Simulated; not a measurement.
# H_O in Ga2O3 (R-3c), charge +1, part 2 of 2

How does the lattice of Ga2O3 (R-3c) respond to H_O at charge +1, and which states lie at the filling edge? The model is a cell of 80 host atoms with 1 O taken out and 1 H put in.

Plane-wave PAW DFT, PBEsol; relaxation and single points of a defect supercell at fixed charge in a uniform background.

So far: Set-up; Relaxing the atoms, PBEsol.

## 3. Single point

Level of this step: plane-wave PAW DFT, PBEsol; single point of a charged defect supercell on the structure relaxed with PBEsol; PAW set soft_1.

The relaxed structure is kept and the sampling changed to a 2×2×2 shifted mesh. This run also reports how far each state near the gap is spread.

The sampling is now a 2×2×2 shifted mesh.

The input, qp1.point/input.yaml:

```yaml
crystal:
  checkpoint: "../qp1.relax.run"
  host: checkpoint
total_charge: 1
basis:
  ecutwfc: 420
  xc_grid: 2
hamiltonian:
  xc: pbesol
  pseudopotentials: { kind: paw, paw: { folder: soft_1 }, xc_functional: pbe }
kpoints:
  mp_grid: { grid: [2, 2, 2], shift: [0.5, 0.5, 0.5] }
scf:
  occupations: { method: fermi_dirac, width: 0.01 }
  max_iter: 100
output:
  forces: true
  eigenvalues: true
  charged_corrections:
    epsilon: [4.48, 4.48, 4.34]
    static_epsilon: [13.08, 13.08, 18.82]
    defect_position: [0.625, 0.276392, 0.473608]
  eigenstates: { localisation: true }
  populations: true
  band_densities: [{ bands: [v1, v1] }, { bands: [c1, c1] }]
  write_density: true
  write_potential: true
  volumetric_format: npy
checkpoint:
  read: "../qp1.relax.run"
  write: "../qp1.point.run"
  compress: false
  write_wavefunctions: false
  write_every: 100000
```

Started as:

```
$ dft run input.yaml --threads 4 --pin off --max-ram 15073MiB --backend cpu --events-out ev --progress --plain --runs-dir out
```

Numbers of over 12 decimals in the logs are rounded to 6 here.

What it wrote:

```text
[...]
crystal.checkpoint: the structure is that of <dir>, a `relax` run, at its step 5: its result, under pbesol at a charge of 1 e; 80 atoms read, 0 with a starting moment; crystal.structure_sha256 for this input is
[...]
Crystal: 80 atoms, lattice volume = 776.784 Å³
Basis set: ecut = 420 eV, 15215 PW (Γ), exchange–correlation on 144×144×144 points (8 copies of the dense FFT grid, shifted against one another)
Bands: 429, of which v1, the nominal top of the filled ones, is band 349 counted from 1 (348 counted from 0)
Symmetry: 1 space group operations
[...]
k-points: 4 of 8 (time reversal used)
[...]
Stability of the state it starts from, as read at its close in the unpolarized treatment: not read negative (Ritz values of 1 − χ₀K, real part plus size of imaginary part, from 0.98 to 1.3, by its mixing steps under no symmetry)
[...]
iter 1 solved again at ethr=1.10e-6 eV; its pass at ethr=3.10e-3 eV (dr2=7.64e-3 eV) is discarded
[...]
SCF iter   7: F=-146199.032894 eV  HF=-146199.032894 eV  |F-HF|=7.80e-9  |Δ(HF+E_count)|=   6.37e-8  Δρ=2.04e-6  dr2=3.34e-8  ethr=1.43e-11  ⟨swp⟩=9.2  Hψ=12584  notcnv=0
SCF 1 converged in 7 iterations: F = -146199.032894 eV  dr2 = 3.34e-8
[...]
SCF converged after 7 iterations
Free energy (F): -146199.032894 eV
[...]
Internal energy: -146199.032894 eV  (E = F + TS)
E sigma→0 (E₀):  -146199.032894 eV
Fermi energy:    10.471342 eV
[...]
--- Forces (eV/Å), atoms counted from 1 ---
  atom   1  Ga     0.03942159     0.00765688     0.05319061
  atom   2  Ga    -0.00793486     0.00754203    -0.00107927
  [... 12 atoms left out ...]
  atom  15  O     -0.01061601     0.02010160     0.00254096
  [... 3 atoms left out ...]
  atom  19  O      0.00837313    -0.00130580    -0.00488761
  [... 22 atoms left out ...]
  atom  42  Ga    -0.02910749    -0.04913217    -0.05017393
  [... 3 atoms left out ...]
  atom  46  O      0.02581592    -0.00246469    -0.00590773
  [... 1 atom left out ...]
  atom  48  H     -0.00741533     0.02463691     0.00635698
  [... 4 atoms left out ...]
  atom  53  Ga    -0.00729222     0.00651476     0.02848728
  atom  54  Ga    -0.00168950     0.00037992    -0.02396774
  atom  55  O     -0.00867786     0.01847668     0.00158929
  [... 24 atoms left out ...]
  atom  80  O      0.00896762    -0.01514285     0.00561603
  max |Σ_I F_I| component: 3.05e-5 eV/Å
[...]
F Makov-Payne    = n/a  (the rows are of the electrons' constant alone; dft place-levels tells what screens the charge)
[...]
--- Band table (eV) ---
[...]
[... further k-points left out ...]
--- Löwdin populations: 80 sites ---
  site symbol       q [e]
     0     Ga     12.0504
     1     Ga     11.9683
  [... 12 atoms left out ...]
    14      O      6.6313
  [... 3 atoms left out ...]
    18      O      6.6313
  [... 22 atoms left out ...]
    41     Ga     12.0493
  [... 3 atoms left out ...]
    45      O      6.6394
  [... 1 atom left out ...]
    47      H      1.1419
  [... 4 atoms left out ...]
    52     Ga     11.9834
    53     Ga     11.9834
    54      O      6.6312
  [... 24 atoms left out ...]
    79      O      6.6312
  spilling = 0.002425 (of n_electrons = 698.000000)
--- Band densities, each state counted as filled ---
  window                                       electrons  max residual (eV)  cut levels
  bands: [v1, v1]                               2.000000             1.2e-9           0
  bands: [c1, c1]                               2.000000             1.6e-4           0
```

The job ended after 2.5 min (4 threads of Arm Neoverse V1, shared host; peak memory 5.7 GiB).

In the SCF lines HF is the Harris–Foulkes energy and dr2 the Hartree energy of the density residual, in eV; the loop may stop once dr2 is under the threshold and the program's other checks hold. Hψ counts applications of the Hamiltonian.

Under PBEsol at a 2×2×2 shifted mesh the largest force component on this structure is 0.05 eV/Å.

From eigenstates.tsv, first k-point; energies on the run's zero. The participation number counts the atoms that a state is spread over, of 80; bands count from 0.

| spin | band | energy (eV) | occupation | participation | largest share on | share |
| --- | --- | --- | --- | --- | --- | --- |
| both | 343 | 8.643 | 2.00 | 35.8 | O8 | 0.06 |
| both | 344 | 8.646 | 2.00 | 44.7 | O17 | 0.04 |
| both | 345 | 8.669 | 2.00 | 35.7 | O6 | 0.08 |
| both | 346 | 8.677 | 2.00 | 39.7 | O29 | 0.05 |
| both | 347 | 8.692 | 2.00 | 33.2 | O10 | 0.07 |
| both | 348 | 8.748 | 2.00 | 36.4 | H48 | 0.08 |
| both | 349 | 12.130 | 0.00 | 78.3 | H48 | 0.02 |
| both | 350 | 13.439 | 0.00 | 16.7 | H48 | 0.13 |
| both | 351 | 13.914 | 0.00 | 56.9 | H48 | 0.06 |
| both | 352 | 14.178 | 0.00 | 22.0 | H48 | 0.11 |
| both | 353 | 14.738 | 0.00 | 32.8 | Ga53 | 0.09 |

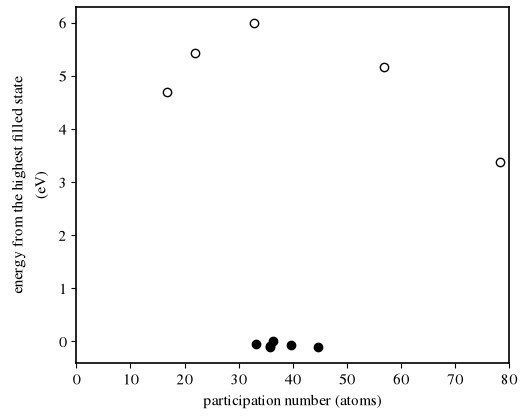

States next to the filling edge at the first k-point: energy against spread. Filled marks are occupied, open marks empty.

Under PBEsol at the first k-point of a 2×2×2 shifted mesh, the highest filled state is spread over 36 of 80 atoms, and the lowest empty one, 3.38 eV above it, is spread over 78 of 80 atoms.

Löwdin populations of the atoms near the centre, and their excess over far atoms of the same element, which can also hold differences between inequivalent host sites (the log counts sites from 0):

| atom | distance from the centre (Å) | electrons | excess |
| --- | --- | --- | --- |
| H48 | 0.25 | 1.142 | - |
| Ga1 | 1.98 | 12.050 | 0.081 |
| Ga42 | 1.99 | 12.049 | 0.080 |
| Ga53 | 2.21 | 11.983 | 0.014 |
| Ga54 | 2.21 | 11.983 | 0.014 |
| O19 | 2.55 | 6.631 | -0.007 |
| O80 | 2.56 | 6.631 | -0.007 |
| O15 | 2.68 | 6.631 | -0.007 |

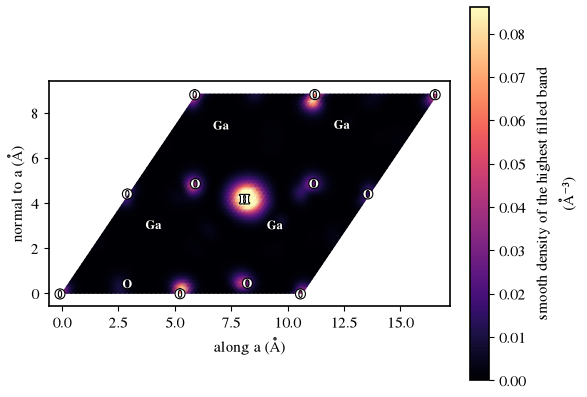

Smooth density of the highest filled band in the ac plane at fractional y = 0.276, through the centre, with atoms of Ga and O and H within 0.45 Å of it.

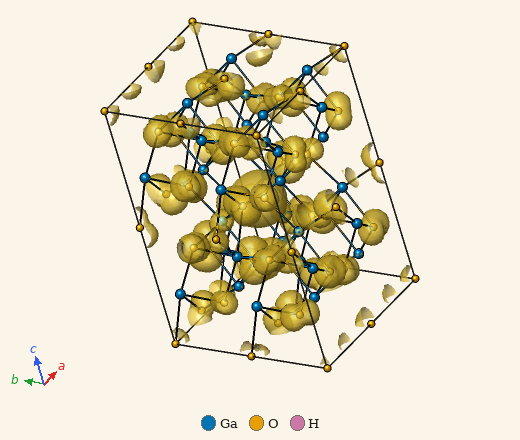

Surface of smooth density of the highest filled band = 0.0063 Å⁻³, which holds about 70 % of the integral of its size. Bonds to atoms that aren't drawn are left out.

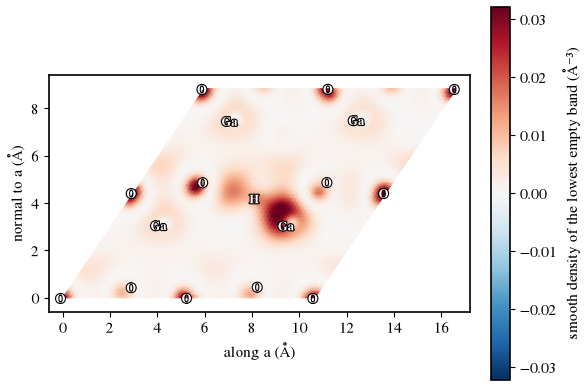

Smooth density of the lowest empty band in the ac plane at fractional y = 0.276, through the centre, with atoms of Ga and O and H within 0.45 Å of it.

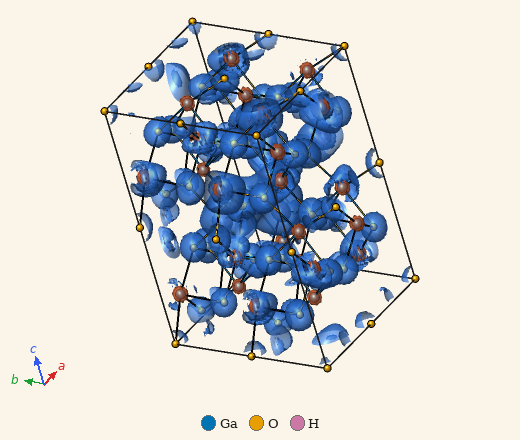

Surfaces of smooth density of the lowest empty band = ±0.0052 Å⁻³, which hold about 50 % of the integral of its size. The two colours are the two signs. Bonds to atoms that aren't drawn are left out.

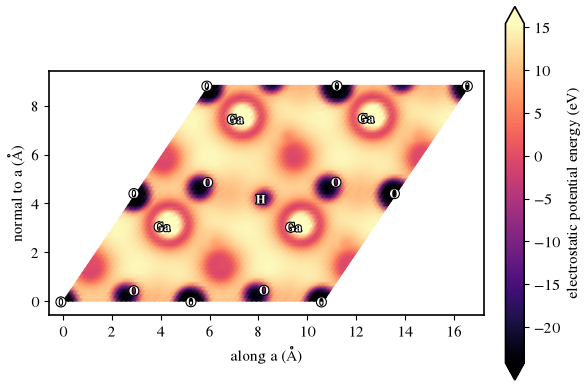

Electrostatic potential energy in the ac plane at fractional y = 0.276, through the centre, with atoms of Ga and O and H within 0.45 Å of it. With pseudopotentials it is smooth inside the atoms' cores, unlike the true potential.

## 4. Outcome

| Quantity | Value |
| --- | --- |
| charge | +1 |
| total moment | none, the run has no spin polarisation |
| energy gained in the first finished relaxation of this state as set up | 2.35 eV, from the randomly displaced start |
| largest displacement from the ideal sites | 0.25 Å |
| neighbours of H48 | Ga 1.87, Ga 1.87, Ga 2.40, Ga 2.40, O 2.69, O 2.70, O 2.74, O 2.74 Å |
| move of H48 off its site | 0.25 Å |
| highest filled state at the first k-point | spread over 36 of 80 atoms |
| lowest empty state at the first k-point | 3.38 eV above it, spread over 78 of 80 atoms |

In words: At charge +1 the cell relaxes by 2.35 eV from its start (a figure that depends in part on that start) in its first finished relaxation; after the last one (PBEsol) atoms stand up to 0.25 Å from the ideal sites; at the first k-point the highest filled state is spread over 36 of 80 atoms and the lowest empty one lies 3.38 eV above it. The energy fell by 2.349 eV from the randomly displaced start; against the sites as typed, H48 ends farthest off, by 0.25 Å, once the mean shift is taken out. What this leaves open: PBEsol makes the gap too small and tends to spread out bound carriers.

[Logs are printed without paths, hosts, clocks, repeated set-up lines and the standing remarks that a program may print on its own settings, such as how far it seeks lower states.]

[Hosts, paths, dates, database ids (printed as entryN), source tags and the programs' standing remarks are cut or masked in the printed files.]

[A defect's name tells the site on which it was built; relaxed atoms can leave that site.]

[For some hosts the program warned that the k-mesh of the response run may be too coarse for force constants and the static dielectric constant; such warnings are not shown here.]
